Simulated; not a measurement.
The site moment computed for GdNi, space group Cmcm.

Method: PBE with U = 6 eV on Gd f; plane-wave spin-polarised DFT, collinear, PAW, self-consistent single point; PAW set soft_1. Settings: cutoff 420 eV, 10×5×10 k-mesh, Fermi-Dirac occupations, smearing width 0.05 eV, search for lower states off, initial order antiferro q=(0,1/2,1/2) +-+--+-+, supercell matrix ([1, 0, 0], [0, 2, 0], [0, 1, 1]), start orbitals atoms, PAW set soft 1, starting moments 7 -7 7 -7 -1 1 -1 1 μB. The program's warnings: filled band counts differ across k points. Functional: PBE with U = 6 eV on Gd f. The state is antiferromagnetic and need not be the lowest. The cell is a database entry; whether it is the phase that this substance takes at low temperature was not checked, so the results belong to this structure alone. The program's own search for lower states was off in the run that this rests on. The 4f shell is half filled, so it carries no orbital moment to first order.

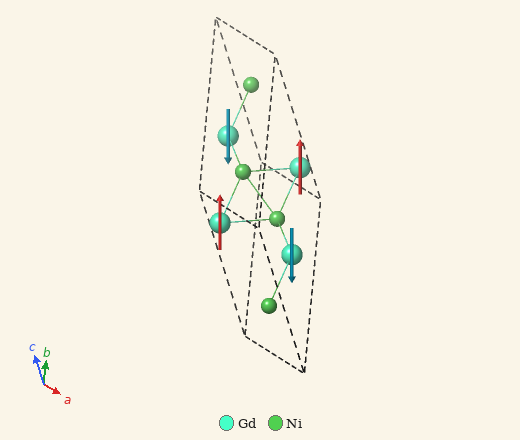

Site moment as arrows, the longest 7.09 μB. Up and down stand for the sign. Arrows give size and sign along the axis of quantisation, drawn up and down the page. The two directions have two colours.

Q: Read off the main features.

By Hund's rule a half-filled 4f shell holds seven parallel spins, so Gd carries about 7 μB. Opposed moments of equal size cancel, so the cell has no net moment. Symmetry leaves 2 kinds of site among the 8 atoms, and equivalent atoms carry values of equal size. Of the site moment by atom, the largest in size is 7.09 μB, on Gd1.

Site moment by atom:

| atom | site moment (μB) |
| --- | --- |
| Gd1 | 7.09 |
| Gd2 | -7.09 |
| Gd3 | 7.09 |
| Gd4 | -7.09 |
| Ni5 | -0.03 |
| Ni6 | 0.03 |
| Ni7 | -0.03 |
| Ni8 | 0.03 |

Run time: 3 min on 4 threads of Arm Neoverse V1, shared host (SCF, PBE+U, spin-polarised, GdNi, 8 atoms, k-mesh 10×5×10, cutoff 420 eV).

[Hosts, paths, dates, database ids (printed as entryN), source tags and the programs' standing remarks are cut or masked in the printed files.]

[Where a cell is said to come from a database of computed structures, the database is the Materials Project.]
